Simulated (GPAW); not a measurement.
# Core-hole calculation of the Se K edge in Cu2Se (Berzelianite, F-43m), part 2 of 2

What does one-electron theory with a core hole give for the Se K edge of Cu2Se (Berzelianite, F-43m)?

GPAW 26.7.0; X-ray absorption from dipole matrix elements to empty bands, plane-wave PAW PBE.

So far. Step 2 (The field without a hole): The mesh shows no gap, so the system is treated as a metal and the core electron is put at the Fermi level (neutral cell). Step 3 (Spectrum without a core hole, Se atom 1): Main maxima below 30 eV (height): 5.0 eV (2.00), 15.4 eV (0.92) and 24.8 eV (0.94). A K edge sees empty p states on the absorber.

The database entry behind the starting cell is an old determination (1945), so it need not match the best structure at ambient conditions.

### Step 5. Spectrum with XCH, Se atom 1

The holes are 5.8 Å apart. In GPAW the data set carries the hole's charge, so charge=0 means a charged cell and charge=-1 a neutral one. The excited electron is kept in the cell, where it fills the lowest empty states and screens the hole. After the field has converged, empty bands are computed with the density fixed and the dipole matrix elements are summed.

Input file xas.py:

```python
import numpy as np
from ase import Atoms
from ase.parallel import parprint, paropen
from gpaw import GPAW, PW, FermiDirac, Mixer, MixerDif, setup_paths
from gpaw.test import gen
setup_paths.insert(0, '.')
gen('Se', name='fch1s', xcname='PBE', corehole=(1, 0, 1), write_xml=True)
from gpaw.mpi import world
world.barrier()

atoms = Atoms('Se4Cu8',
    cell=[[0, 0, 5.84],
     [5.84, 0, 0],
     [0, 5.84, 0]],
    scaled_positions=[[0, 0, 0],
     [0, 0.5, 0.5],
     [0.5, 0.5, 0],
     [0.5, 0, 0.5],
     [0.5, 0.5, 0.5],
     [0.5, 0, 0],
     [0, 0, 0.5],
     [0, 0.5, 0],
     [0.75, 0.75, 0.75],
     [0.75, 0.25, 0.25],
     [0.25, 0.25, 0.75],
     [0.25, 0.75, 0.25]],
    pbc=True)
atoms.calc = calc = GPAW(legacy_gpaw=True, mode=PW(430, force_complex_dtype=True), xc='PBE', setups={0: 'fch1s'},
    kpts={'size': (4, 4, 4), 'gamma': True}, occupations=FermiDirac(0.1),
    charge=-1, mixer=Mixer(0.1, 5, 50), maxiter=150,
    convergence={'density': 0.0001, 'eigenstates': 1e-6}, txt='scf.txt')
energy = atoms.get_potential_energy() + calc.get_reference_energy()
ef = calc.get_fermi_level()
out = dict(energy=energy, fermi=ef, forces=atoms.get_forces().tolist())
parprint(f'all-electron energy {energy:.4f} eV, Fermi level {ef:.4f} eV')
ev = np.array([[calc.get_eigenvalues(k, s) for k in range(len(calc.get_ibz_k_points()))] for s in range(calc.get_number_of_spins())])
out['homo'], out['lumo'], out['counts'] = ev[ev < ef].max(), ev[ev > ef].min(), sorted(set((ev < ef).sum((0, 2)).tolist()))
out['filled'] = (ev[:, 0] < ef).sum(1).tolist()

from ase.units import Ha
from gpaw.xas import dipole_matrix_elements
nb = int(calc.get_number_of_electrons() / 2) + 121
top, nb = nb, nb + 8 + nb // 12
nscf = calc.fixed_density(kpts={'size': (5, 5, 5), 'gamma': True}, nbands=nb,
    convergence={'bands': top, 'eigenstates': 5e-3}, maxiter=60, txt='nscf.txt')
cell = atoms.cell.array
ops = [cell.T @ U.T @ np.linalg.inv(cell.T) for U in nscf.wfs.kd.symmetry.op_scc]
E = np.arange(-6, 34, 0.1)
fwhm = np.interp(E, [4, 25], [2.33, 3.5])
Y, X, zero, highest = 0, 0, 1e9, 1e9
for spin in range(nscf.get_number_of_spins()):
    wfs = nscf.wfs
    mine = wfs.bd.get_slice()  # this rank's bands
    A = dipole_matrix_elements(wfs.setups[0])
    eps = np.zeros((wfs.kd.nibzkpts, nb))
    d = np.zeros((3, A.shape[1], wfs.kd.nibzkpts, nb), complex)
    for kpt in wfs.kpt_u:
        if kpt.s == spin and 0 in kpt.P_ani:
            eps[kpt.k, mine] = kpt.eps_n * Ha
            d[:, :, kpt.k, mine] = (kpt.weight * wfs.nspins / 2) ** 0.5 * np.inner(A, kpt.P_ani[0])
    world.sum(eps)
    world.sum(d)
    T = np.einsum('amkn,bmkn->abkn', d, d.conj()).real
    T = sum(np.einsum('ai,ijkn,bj->abkn', R, T, R) for R in ops) / len(ops)
    empty = eps > ef
    zero, highest = min(zero, eps[empty].min()), min(highest, eps[:, top - 1].min())
    lines = [(eps, T, empty)] if spin == 0 else lines + [(eps, T, empty)]
for eps, T, empty in lines:
    f = np.einsum('aakn->akn', T).reshape(3, -1)
    x = eps.ravel() - zero
    w = np.interp(x, E, fwhm) / 2.35482
    g = np.exp(-0.5 * ((E[:, None] - x) / w) ** 2) / (w * (2 * np.pi) ** 0.5)
    Y = Y + (f * empty.ravel()) @ g.T
    X = X + (f * ~empty.ravel()) @ g.T
out.update(E=E.round(2).tolist(), xas=Y.tolist(), xes=X.tolist(), zero=zero, valid=highest - zero, nk=len(eps), nb=nb)
for i in range(0, len(E), 10):
    parprint(f'{E[i]:7.2f}', *(f'{v:10.3e}' for v in Y[:, i]))
import json
with paropen('out.json', 'w') as f:
    json.dump(out, f)
```

Started as:

```sh
> OMP_NUM_THREADS=1 mpirun -n 4 gpaw python xas.py
```

Numbers of over 12 decimals in the logs are rounded to 6 here.

Output:

```text
Input parameters:
  charge: -1
  convergence: {density: 0.0001,
                eigenstates: 1e-06}
  kpts: {gamma: True,
         size: (4, 4, 4)}
  maxiter: 150
  mixer: {backend: pulay,
          beta: 0.1,
          method: separate,
          nmaxold: 5,
          weight: 50}
  mode: {ecut: 430.0,
         force_complex_dtype: True,
         name: pw}
  occupations: {fixmagmom: False,
                name: fermi-dirac,
                width: 0.1}
  setups: {0: fch1s}
  xc: PBE

Initialize ...

[... PAW data sets ...]

Reference energy: -611882.436341  # eV

Spin-paired calculation

[... convergence settings ...]
Symmetries present (total): 24
  [... symmetry matrices ...]

64 k-points: 4 x 4 x 4 Monkhorst-Pack grid + [1/8,1/8,1/8]
10 k-points in the irreducible part of the Brillouin zone
       k-points in crystal coordinates                weights
   0:     0.00000000    0.00000000    0.00000000          1/64
   1:     0.25000000    0.00000000    0.00000000          6/64
   2:     0.25000000    0.25000000    0.00000000         12/64
   3:     0.25000000    0.25000000    0.25000000          8/64
   4:     0.50000000    0.00000000    0.00000000          3/64
   5:     0.50000000    0.25000000    0.00000000         12/64
   6:     0.50000000    0.25000000    0.25000000         12/64
   7:     0.50000000    0.50000000    0.00000000          3/64
   8:     0.50000000    0.50000000    0.25000000          6/64
   9:     0.50000000    0.50000000    0.50000000          1/64

Wave functions: Plane wave expansion
  Cutoff energy: 430.000 eV
  Number of coefficients (min, max): 3959, 4076
  Pulay-stress correction: 0.000000 eV/Ang^3 (de/decut=0.000000)
  Using FFTW library
  Wavefunction extrapolation:
    Improved wavefunction reuse through dual PAW basis

Occupation numbers: Fermi-Dirac:
  width: 0.1000  # eV

Eigensolver
   Davidson(niter=2)

Densities:
  Coarse grid: 28*28*28 grid
  Fine grid: 56*56*56 grid
  Total Charge: 0.000000

Density mixing:
  Method: separate
  Backend: pulay
  Linear mixing parameter: 0.1
  old densities: 5
  Width of damping distribution: 1.1
  Damping of long wavelength oscillations: 50

[... Hamiltonian set-up ...]
Number of atoms: 12
Number of atomic orbitals: 88
Number of bands in calculation: 72
Number of valence electrons: 113
Bands to converge: occupied

... initialized

Initializing position-dependent things.

Density initialized from atomic densities
Creating initial wave functions:
  72 bands from LCAO basis set

                     Cu
            Cu
         Se     Cu
             Cu
       Cu      Se
                   Cu
         Cu     Se
       Se      Cu

Atomic positions and initial magnetic moments

Positions:
   0 Se     0.000000    0.000000    0.000000    ( 0.0000,  0.0000,  0.0000)
   1 Se     2.920000    2.920000    0.000000    ( 0.0000,  0.0000,  0.0000)
   2 Se     2.920000    0.000000    2.920000    ( 0.0000,  0.0000,  0.0000)
   3 Se     0.000000    2.920000    2.920000    ( 0.0000,  0.0000,  0.0000)
   4 Cu     2.920000    2.920000    2.920000    ( 0.0000,  0.0000,  0.0000)
   5 Cu     0.000000    0.000000    2.920000    ( 0.0000,  0.0000,  0.0000)
   6 Cu     0.000000    2.920000    0.000000    ( 0.0000,  0.0000,  0.0000)
   7 Cu     2.920000    0.000000    0.000000    ( 0.0000,  0.0000,  0.0000)
   8 Cu     4.380000    4.380000    4.380000    ( 0.0000,  0.0000,  0.0000)
   9 Cu     1.460000    1.460000    4.380000    ( 0.0000,  0.0000,  0.0000)
  10 Cu     1.460000    4.380000    1.460000    ( 0.0000,  0.0000,  0.0000)
  11 Cu     4.380000    1.460000    1.460000    ( 0.0000,  0.0000,  0.0000)

Unit cell:
           periodic     x           y           z      points  spacing
  1. axis:    yes    0.000000    0.000000    5.840000    28     0.2086
  2. axis:    yes    5.840000    0.000000    0.000000    28     0.2086
  3. axis:    yes    0.000000    5.840000    0.000000    28     0.2086

  Lengths:   5.840000   5.840000   5.840000
  Angles:   90.000000  90.000000  90.000000

Effective grid spacing dv^(1/3) = 0.2086

iter:   1   -60.086145
iter:   2   -54.142104   -1.09  -1.19
iter:   3   -52.145131   -1.30  -1.41
iter:   4   -51.938706   -2.23  -1.60
iter:   5   -51.873605   -2.85  -1.73
iter:   6   -51.835426   -3.11  -1.89
iter:   7   -51.826522c  -3.32  -2.68
iter:   8   -51.826956c  -4.03  -2.97
iter:   9   -51.826673c  -4.17  -3.16
iter:  10   -51.825872c  -4.91  -3.55
iter:  11   -51.825768c  -4.84  -3.72
iter:  12   -51.825764c  -6.64c -3.85
iter:  13   -51.825821c  -5.28  -3.89
iter:  14   -51.825807c  -7.06c -4.30c

Converged after 14 iterations.

Dipole moment: (-0.000000, -0.000000, -0.000000) |e|*Ang

Energy contributions relative to reference atoms: (reference = -611882.436341)

Kinetic:        -14.928766
Potential:       +0.170606
External:        +0.000000
XC:             -37.932193
Entropy (-ST):   -0.061258
Local:           +0.895175
SIC:             +0.000000
--------------------------
Free energy:    -51.856436
Extrapolated:   -51.825807

Showing only first 2 kpts
 Kpt  Band  Eigenvalues  Occupancy
  0    54      6.36920    1.99989
  0    55      6.36920    1.99989
  0    56      6.36920    1.99989
  0    57      6.67379    1.99764

  1    54      6.25710    1.99996
  1    55      6.25710    1.99996
  1    56      6.89644    1.97836
[...]
Fermi level: 7.34797

No gap
No difference between direct/indirect transitions

Forces in eV/Ang:
  0 Se    0.00000   -0.00000    0.00000
  1 Se    0.00000    0.00000    0.00000
  2 Se    0.00000    0.00000   -0.00000
  3 Se    0.00000    0.00000    0.00000
  4 Cu    0.00000    0.00000    0.00000
  5 Cu    0.00000    0.00000    0.00000
  6 Cu   -0.00000    0.00000    0.00000
  7 Cu    0.00000   -0.00000    0.00000
  8 Cu   -0.32161   -0.32161   -0.32161
  9 Cu    0.32161    0.32161   -0.32161
 10 Cu    0.32161   -0.32161    0.32161
 11 Cu   -0.32161    0.32161    0.32161
Scalar-relativistic atomic PBE calculation for Se (Selenium, Z=34)
Core hole in 1s state (1s occupation: 1.0)
600 radial gridpoints.
|------------------------------------------------|
|------------------------------------------------|
[... the atom generator's iteration count ...]

Energy contributions:
-------------------------
Kinetic:    +1995.332652
XC:           -77.338929
Potential:  -3880.415820
-------------------------
Total:      -1962.422097

state      eigenvalue         ekin         rmax
-----------------------------------------------
1s^1.0 :  -474.645999   596.265971        0.029
2s^2.0 :   -62.888667   119.745014        0.161
2p^6.0 :   -56.461753   117.818727        0.128
3s^2.0 :    -8.979962    28.652734        0.489
3p^6.0 :    -6.776424    26.375695        0.482
3d^10.0:    -2.889029    21.572423        0.430
4s^2.0 :    -1.099374     4.413458        1.422
4p^4.0 :    -0.643622     3.138376        1.627
-----------------------------------------------
(units: Bohr and Hartree)

Generating PAW setup
Kinetic energy of the core from tauc = 1996.400626
Cutoffs:
rc(s)=1.600
rc(p)=1.900
rc(d)=1.600
rc(vbar)=1.440
rc(comp)=1.600
rc(nct)=1.900

Kinetic energy of the core states: 1973.952231
Charge: 1.0
Core electrons: 27.0
Valence electrons: 6.0
Pseudo-core charge: 0.683671
Shape function alpha=3.906
Pseudo-electron charge 7.110734
state    eigenvalue         norm
--------------------------------
4s(2) :    -1.099374     1.141074
*s    :    -0.099374
4p(4) :    -0.643622     1.036229
*p    :     0.356378
*d    :     0.000000
--------------------------------

Diagonalizing with gridspacing h=0.050

state   all-electron     PAW
-------------------------------
4s:      -1.099374    -1.100023
4p:      -0.643622    -0.644201
*d:                   -0.133486
*f:                   -0.018142
-------------------------------
all-electron energy -611934.2621 eV, Fermi level 7.3480 eV
[...]
31.00  8.634e-08  8.634e-08  8.634e-08
  32.00  8.055e-08  8.055e-08  8.055e-08
  33.00  7.824e-08  7.824e-08  7.824e-08
```

The job ended after 39 s (4 MPI ranks of AMD EPYC 7R43, shared host; peak memory 0.29 GiB; 2.6 min of CPU time).

The Se K spectrum, Se atom 1, excited-electron core hole (neutral cell) (energy from the lowest empty level; intensity scaled to a mean of 1 over the first 20 eV):

```
E (eV)  intensity
  -2.0       0.03
  -0.5       0.39
   1.0       1.02
   2.5       1.63
   4.0       2.04
   5.5       1.61
   7.0       0.86
   8.5       0.41
  10.0       0.46
  11.5       0.73
  13.0       0.93
  14.5       0.99
  16.0       0.87
  17.5       0.75
  19.0       0.78
  20.5       0.91
  22.0       0.99
  23.5       1.00
  25.0       0.97
  26.5       0.91
  28.0       0.96
  29.5       1.05
  31.0       0.97
```

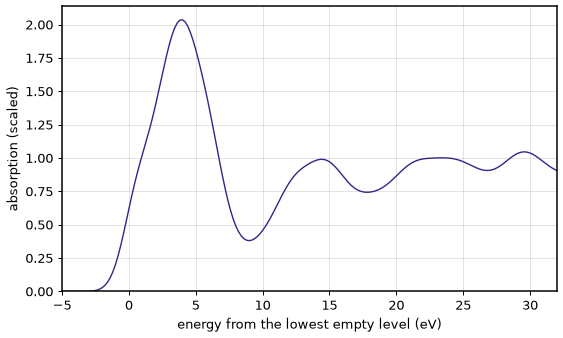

The Se K edge, Se atom 1, excited-electron core hole (neutral cell): main maxima at 4.0, 23.4 and 29.6 eV.

Main maxima below 30 eV (height): 4.0 eV (2.04), 14.4 eV (0.99), 23.4 eV (1.00) and 29.6 eV (1.05). 

### Step 6. With and without the hole

Both curves are counted from their own zero, so only the shift of weight within the empty states shows.

```csv
E (eV),no hole,XCH
-2.0,0.01,0.03
-1.0,0.09,0.20
0.0,0.35,0.62
1.0,0.74,1.02
2.0,1.04,1.40
3.0,1.39,1.84
4.0,1.81,2.04
5.0,2.00,1.81
6.0,1.84,1.38
7.0,1.52,0.86
8.0,1.08,0.49
9.0,0.63,0.38
10.0,0.46,0.46
11.0,0.50,0.63
12.0,0.62,0.82
13.0,0.76,0.93
14.0,0.87,0.98
15.0,0.91,0.97
16.0,0.91,0.87
17.0,0.86,0.77
18.0,0.75,0.74
19.0,0.68,0.78
20.0,0.71,0.87
21.0,0.79,0.95
22.0,0.86,0.99
23.0,0.90,1.00
24.0,0.92,1.00
25.0,0.93,0.97
26.0,0.89,0.93
27.0,0.82,0.91
28.0,0.81,0.96
29.0,0.90,1.03
30.0,0.99,1.04
31.0,0.97,0.97
32.0,0.88,0.91
```

With each curve scaled to its own mean, the area from −2 to 6 eV with the hole is 9.7 against 8.4, and the centre of weight from −1 to 20 eV moves by -0.2 eV: the hole pulls the absorber's empty states down.

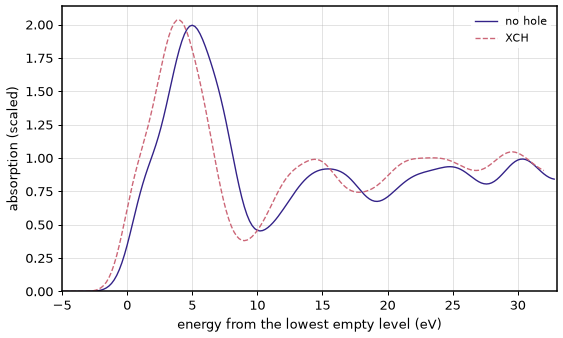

The Se K edge with and without the core hole, each from its own zero; the highest intensity below 24 eV lies at 4.0 eV with the hole.

### Step 7. Summary of results

```
absorber and edge             : Se K, atom 1 of the ground-state input (counted from 1)
surroundings                  : 4 Cu at 2.53 Å and 6 Cu at 2.92 Å (10-fold, site symmetry -43m)
highest intensity below 24 eV : 4.0 eV above the zero, height 2.04
```

What this shows: The Se K edge of atom 1, with 4 Cu at 2.53 Å and 6 Cu at 2.92 Å (10-fold, site symmetry -43m), has its highest intensity of the first 24 eV at 4.0 eV above the zero, 2.0 times the mean level of the first 20 eV (Gaussian full width 2.33 eV up to 4 eV, rising linearly to 3.5 eV at 25 eV). With each curve scaled to its own mean, the area from −2 to 6 eV with the hole is 9.7 against 8.4, and the centre of weight from −1 to 20 eV moves by -0.2 eV: the hole pulls the absorber's empty states down. 1 further run of this session is left out of this account as redundant. The script folds with a Gaussian, whereas the core hole's own line is a Lorentzian, so the onset is too steep and the first peak too high. The unit cell's mesh shows no gap over 0.35 eV. That is right for a metallic compound; for a small-gap or correlated insulator it would be the fault of the functional or of the assumed magnetic order, and the hole would be screened too well. The holes are only 5.8 Å apart, so the shape is probably not converged with cell size; no larger cell was run here. Lifetime broadening is put in by hand, and intensities beyond about 20 eV depend on it and on the partial waves. The structure is a published determination, not relaxed.

[Banner, clock and machine lines of the logs are left out without a mark of their own.]

[Logs are printed without paths, hosts, clocks, repeated set-up lines and the standing remarks that a program may print on its own settings, such as how far it seeks lower states.]

[Hosts, paths, dates, database ids (printed as entryN), source tags and the programs' standing remarks are cut or masked in the printed files.]

[Lists of maxima count a maximum above −3 eV only where it reaches 4 % of the highest in the window and stands out from its surroundings by 2 % of it (1.5 % where it reaches 55 %); shoulders and weaker maxima are passed over, and of the rest the first, up to two pre-edge ones and the few strongest are named.]
